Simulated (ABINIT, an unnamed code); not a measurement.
# Quasiparticle gap of RbCaH3 (Pm-3m) in ABINIT, part 2 of 2

Wanted: ground state, empty states, screening and self-energy for RbCaH3 (Pm-3m).

ABINIT 10.8.3.22 (patched build); LDA and many-body steps on it, plane waves. Known limits of the many-body steps: not at the basis limit; no spin-orbit coupling; coarse k mesh.

So far. Step 2 (Ground state): The gap is direct, at (0.500, 0.500, 0.000). Step 3 (Empty states on the mesh, 2×2×2 mesh, 61 bands): On this mesh the gap is 2.932 eV.

## (4) Screening, 2×2×2 mesh, 57 bands, screening to 98 eV

The RPA dielectric matrix is built and inverted for each q.

This step: RPA screening on LDA, plane waves, norm-conserving pseudopotentials.

The input, run.abi:

```
acell 3*1.0 Angstrom
rprim 
  4.547000000000 0.000000000000 0.000000000000
  0.000000000000 4.547000000000 0.000000000000
  0.000000000000 0.000000000000 4.547000000000
ntypat 3
znucl 37 20 1
natom 5
typat 1 2 3 3 3
xred 
  0.000000000000 0.000000000000 0.000000000000
  0.500000000000 0.500000000000 0.500000000000
  0.000000000000 0.500000000000 0.500000000000
  0.500000000000 0.000000000000 0.500000000000
  0.500000000000 0.500000000000 0.000000000000
pp_dirpath "pseudos"
pseudos "Rb.upf, Ca.upf, H.upf"
ecut 31
ngkpt 2 2 2
nshiftk 1
shiftk 0 0 0
kptopt 1
chksymbreak 0
istwfk *1
occopt 1
irdwfk 1
optdriver 3
nband 57
ecuteps 3.6
inclvkb 2
awtr 1
symchi 1
indata_prefix "in"
outdata_prefix "out"
tmpdata_prefix "tmp"
```

Started as:

```console
abinit run.abi > log
```

Numbers of over 12 decimals in the logs are rounded to 6 here.

The program printed:

```text
.Version 10.8.3.22 of ABINIT. v10.8.2 released Aug 2026.

 Symmetries : space group Pm -3 m (#221); Bravais cP (primitive cubic)
[... echo of the input left out ...]
== DATASET  1 ==================================================================
-   mpi_nproc: 1, omp_nthreads: -1 (-1 if OMP is not activated)

--- !DatasetInfo
iteration_state: {dtset: 1, }
dimensions: {natom: 5, nkpt: 4, mband: 57, nsppol: 1, nspinor: 1, nspden: 1, mpw: 5248, }
cutoff_energies: {ecut:  31.0, pawecutdg:  -1.0, }
electrons: {nelect:   2.20000000E+01, charge:   0.00000000E+00, occopt:   1.00000000E+00, tsmear:   1.00000000E-02, }

 SCREENING: Calculation of the susceptibility and dielectric matrices

 Based on a program developped by R.W. Godby, V. Olevano, G. Onida, and L. Reining.
 Incorporated in ABINIT by V. Olevano, G.-M. Rignanese, and M. Torrent.
.Using double precision arithmetic ; gwpc =  8

[... cell and pseudopotentials left out ...]
--------------------------------------------------------------------------------

 ==== K-mesh for the wavefunctions ====
 Number of points in the irreducible wedge :     4
[... list of points left out ...]
 Together with 48 symmetry operations and time-reversal symmetry
 yields     8 points in the full Brillouin Zone.

 ==== Q-mesh for the screening function ====
 Number of points in the irreducible wedge :     4
[... list of points left out ...]
 Together with 48 symmetry operations and time-reversal symmetry
 yields     8 points in the full Brillouin Zone.

 setmesh: FFT mesh size selected  =    30x   30x   30
          total number of points  =        27000

 vcoul_init : cutoff-mode = AUXILIARY_FUNCTION
 q-points for optical limit:   1
     1)      0.000010    0.000020    0.000030

- screening: taking advantage of time-reversal symmetry
- Maximum band index for partially occupied states nbvw = 11
- Remaining bands to be divided among processors   nbcw = 46
- Number of bands treated by each node ~46

 Number of electrons calculated from density =   22.0000; Expected =   22.0000
 average of density, n =  0.034678
 r_s =    1.9023
 omega_plasma =   17.9631 [eV]

 calculating chi0 at frequencies [eV] :
  1    0.000000E+00    0.000000E+00
  2    0.000000E+00    1.796310E+01

--------------------------------------------------------------------------------
  q-point number  1        q = ( 0.000000, 0.000000, 0.000000) [r.l.u.]
--------------------------------------------------------------------------------
[... chi0 elements left out ...]
 For q-point:  0.000010 0.000020 0.000030
  dielectric constant =   3.7974
  dielectric constant without local fields =   4.2869

  Average fulfillment of the sum rule on Im[epsilon] for q-point    1 :     58.26  [%]
[... wings left out ...]
  q-point number  2        q = ( 0.500000, 0.000000, 0.000000) [r.l.u.]
--------------------------------------------------------------------------------
[... chi0 elements left out ...]
  Average fulfillment of the sum rule on Im[epsilon] for q-point    2 :     68.58  [%]

 [... 2 further q-points ...]
```

Hardware: 1 MPI rank of Arm Neoverse N1, shared host.

Numbers from this step:

```
ε∞ with local fields, on this mesh, along the program's q direction : 3.797
the same without local fields                                       : 4.287
plasma frequency                                                    : 17.96 eV
plane waves in the screening matrix                                 : 203
```

Local fields lower ε∞ by 11 %. On a Γ-centred mesh this coarse the value itself is usually too large, while a short band sum pulls it down.

## (5) Self-energy, 2×2×2 mesh, 57 bands, screening to 98 eV

The self-energy is evaluated for the states that the input lists, and the levels follow from it, in one-shot runs by the linearised quasiparticle equation.

This step: G0W0 on LDA, plane waves, norm-conserving pseudopotentials.

Edit run.abi of step 4 so:

```diff
@@ -26,8 +26,17 @@
 irdwfk 1
-optdriver 3
+optdriver 4
 nband 57
+gwcalctyp 0
+ecutsigx 31
+symsigma 1
+nkptgw 2
+kptgw 
+  0.5000000000 0.5000000000 0.0000000000
+  0.0000000000 0.0000000000 0.0000000000
+bdgw 
+  10 14
+  10 14
 ecuteps 3.6
-inclvkb 2
-awtr 1
-symchi 1
+irdscr 1
+ppmodel 1
 indata_prefix "in"
```

Started as:

```console
abinit run.abi > log
```

The program printed:

```text
.Version 10.8.3.22 of ABINIT. v10.8.2 released Aug 2026.

 Symmetries : space group Pm -3 m (#221); Bravais cP (primitive cubic)
[... echo of the input left out ...]
== DATASET  1 ==================================================================
-   mpi_nproc: 1, omp_nthreads: -1 (-1 if OMP is not activated)

--- !DatasetInfo
iteration_state: {dtset: 1, }
dimensions: {natom: 5, nkpt: 4, mband: 57, nsppol: 1, nspinor: 1, nspden: 1, mpw: 5248, }
cutoff_energies: {ecut:  31.0, pawecutdg:  -1.0, }
electrons: {nelect:   2.20000000E+01, charge:   0.00000000E+00, occopt:   1.00000000E+00, tsmear:   1.00000000E-02, }

 SIGMA: Calculation of the GW corrections

 Based on a program developped by R.W. Godby, V. Olevano, G. Onida, and L. Reining.
 Incorporated in ABINIT by V. Olevano, G.-M. Rignanese, and M. Torrent.
.Using double precision arithmetic ; gwpc =  8

[... cell and pseudopotentials left out ...]
--------------------------------------------------------------------------------

 ==== K-mesh for the wavefunctions ====
 Number of points in the irreducible wedge :     4
[... list of points left out ...]
 Together with 48 symmetry operations and time-reversal symmetry
 yields     8 points in the full Brillouin Zone.

 ==== Q-mesh for screening function ====
 Number of points in the irreducible wedge :     4
[... list of points left out ...]
 Together with 48 symmetry operations and time-reversal symmetry
 yields     8 points in the full Brillouin Zone.

 vcoul_init : cutoff-mode = AUXILIARY_FUNCTION
 q-points for optical limit:   1
     1)      0.000010    0.000020    0.000030
 setmesh: FFT mesh size selected  =    45x   45x   45
          total number of points  =        91125

 Number of electrons calculated from density =   22.0000; Expected =   22.0000
 average of density, n =  0.034678
 r_s =    1.9023
 omega_plasma =   17.9631 [eV]

 === KS Band Gaps ===
  >>>> For spin  1
   Minimum direct gap =   2.9320 [eV], located at k-point      :   0.5000  0.5000  0.0000
   Fundamental gap    =   2.9320 [eV], Top of valence bands at :   0.5000  0.5000  0.0000
                                       Bottom of conduction at :   0.5000  0.5000  0.0000
 SIGMA fundamental parameters:
 PLASMON POLE MODEL  1
 number of plane-waves for SigmaX                 5185
 number of plane-waves for SigmaC and W            203
 number of plane-waves for wavefunctions          5185
 number of bands                                    57
 number of independent spin polarizations            1
 number of spinorial components                      1
 number of k-points in IBZ                           4
 number of q-points in IBZ                           4
 number of symmetry operations                      48
 number of k-points in BZ                            8
 number of q-points in BZ                            8
 number of frequencies for dSigma/dE                 9
 frequency step for dSigma/dE [eV]                0.25
 number of omega for Sigma on real axis              0
 max omega for Sigma on real axis  [eV]           0.00
 zcut for avoiding poles [eV]                     0.10

 EPSILON^-1 parameters (SCR file):
 dimension of the eps^-1 matrix on file            203
 dimension of the eps^-1 matrix used               203
 number of plane-waves for wavefunctions          5185
 number of bands                                    57
 number of q-points in IBZ                           4
 number of frequencies                               2
 number of real frequencies                          1
 number of imag frequencies                          1

 matrix elements of self-energy operator (all in [eV])

 Perturbative Calculation

--- !SelfEnergy_ee
iteration_state: {dtset: 1, }
kpoint     : [   0.500,    0.500,    0.000, ]
spin       : 1
KS_gap     :    2.932
QP_gap     :    5.349
Delta_QP_KS:    2.417
data: !SigmaeeData |
     Band     E0 <VxcDFT>   SigX SigC(E0)      Z dSigC/dE  Sig(E)    E-E0       E
       10  -0.178 -10.559 -14.030   2.247   0.779  -0.284 -11.513  -0.953  -1.131
       11  -0.178 -10.559 -14.030   2.247   0.779  -0.284 -11.513  -0.953  -1.131
       12   2.754  -8.603  -3.729  -3.096   0.823  -0.215  -7.139   1.464   4.218
       13   4.654 -11.039  -4.859  -3.501   0.804  -0.243  -8.885   2.154   6.808
       14   4.654 -11.039  -4.859  -3.501   0.804  -0.243  -8.885   2.154   6.808

--- !SelfEnergy_ee
iteration_state: {dtset: 1, }
kpoint     : [   0.000,    0.000,    0.000, ]
spin       : 1
KS_gap     :    6.262
QP_gap     :    9.591
Delta_QP_KS:    3.329
data: !SigmaeeData |
     Band     E0 <VxcDFT>   SigX SigC(E0)      Z dSigC/dE  Sig(E)    E-E0       E
       10  -0.543 -10.628 -13.684   2.142   0.775  -0.290 -11.337  -0.709  -1.252
       11  -0.543 -10.628 -13.684   2.142   0.775  -0.290 -11.337  -0.709  -1.252
       12   5.719 -13.158  -5.920  -3.887   0.782  -0.279 -10.538   2.620   8.339
       13   5.719 -13.158  -5.920  -3.887   0.782  -0.279 -10.538   2.620   8.339
       14   5.719 -13.158  -5.920  -3.887   0.782  -0.279 -10.538   2.620   8.339

== END DATASET(S) ==============================================================
================================================================================

 -outvars: echo values of variables after computation  --------
           etotal      0.0000000000E+00
            nband          57
             nkpt           4
          spgroup         221
 [... the other variables as echoed above ...]

 Calculation completed.
```

This step gave:

```yaml
g0w0_gap_on_the_points_computed: 5.349 eV
starting_gap_on_the_mesh: 2.932 eV
k_of_the_valence_top: 0.5, 0.5, 0
k_of_the_conduction_bottom: 0.5, 0.5, 0
z_at_the_valence_top: 0.779
z_at_the_conduction_bottom: 0.823
least_direct_g0w0_gap_on_the_computed_points: 5.349 eV
```

The gap on the mesh goes from 2.93 eV to 5.35 eV, a correction of +2.42 eV.

Limits: finite bands, cutoff and mesh; no spin-orbit coupling; coarse k mesh. v1 is the top filled band, c1 the lowest empty one. The levels before and after the correction (eV, zero at the valence-band top of each column):

```tsv
	conduction bottom	valence top
Kohn-Sham	2.93	0.00
G0W0	5.35	0.00
```

```tsv
	level	energy (eV)
Kohn-Sham	(0.5 0.5 0) v2-v1	0.000
Kohn-Sham	(0.5 0.5 0) c1	2.932
Kohn-Sham	(0.5 0.5 0) c2-c3	4.832
G0W0	(0.5 0.5 0) v2-v1	0.000
G0W0	(0.5 0.5 0) c1	5.349
G0W0	(0.5 0.5 0) c2-c3	7.939
```

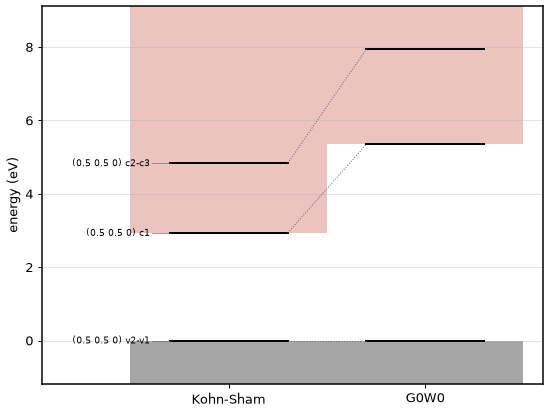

Levels before and after the correction. Shaded: valence and conduction bands.

## (7) Results

```yaml
lda_gap: 2.93 eV, direct
g0w0_gap_on_the_mesh: 5.35 eV
gw_settings: 2×2×2 mesh, 57 bands, screening to 98 eV, Godby-Needs plasmon pole
known_limits: not at the basis limit; no spin-orbit coupling; coarse k mesh
```

In words: G0W0 moves the gap on the mesh from 2.93 eV to 5.35 eV (+2.42 eV), with Z of 0.78 and 0.82 at the edges. Local fields lower the RPA ε∞ on this mesh from 4.29 to 3.80; a Γ-centred mesh this coarse tends to raise both, most where the direct gap is narrow, while a short band sum lowers them. Only 2 of the mesh's irreducible points were corrected, so a valley elsewhere could overtake. Bands and cutoff are finite, so the gap is not at the basis limit. The miss can reach some tenths of an eV and take either sign; the mesh is an error of its own. In the G0W0 run levels were corrected at 2 k points alone, so a gap called «on the mesh» is the least over those, and an edge elsewhere would be missed. The 2×2×2 mesh is coarse for this cell, which bears on the long-range parts of exchange and screening. This is the ideal cubic cell; many perovskites, halides above all, are cubic only on average, and local tilts or off-centring can widen the gap. The many-body steps are scalar-relativistic: spin-orbit coupling is not in them.

[Paths, hosts, dates, memory and timing lines, banners, echoed tables and standing remarks are left out of the program output.]

[Logs are printed without paths, hosts, clocks, repeated set-up lines and the standing remarks that a program may print on its own settings, such as how far it seeks lower states.]

[Runs of the session that timed out or met a known fault of the program may be left out.]

[Hosts, paths, dates, database ids (printed as entryN), source tags and the programs' standing remarks are cut or masked in the printed files.]

[G0W0 gaps are taken among the corrected bands and points alone; a level outside them can change the order at an edge.]

[Where the unnamed code stands beside ABINIT at settings called matched, ABINIT's density can come from a denser mesh and the files from another edition; pairs whose starting gaps differed by over 0.03 eV were left out, so agreement reads better than it is.]
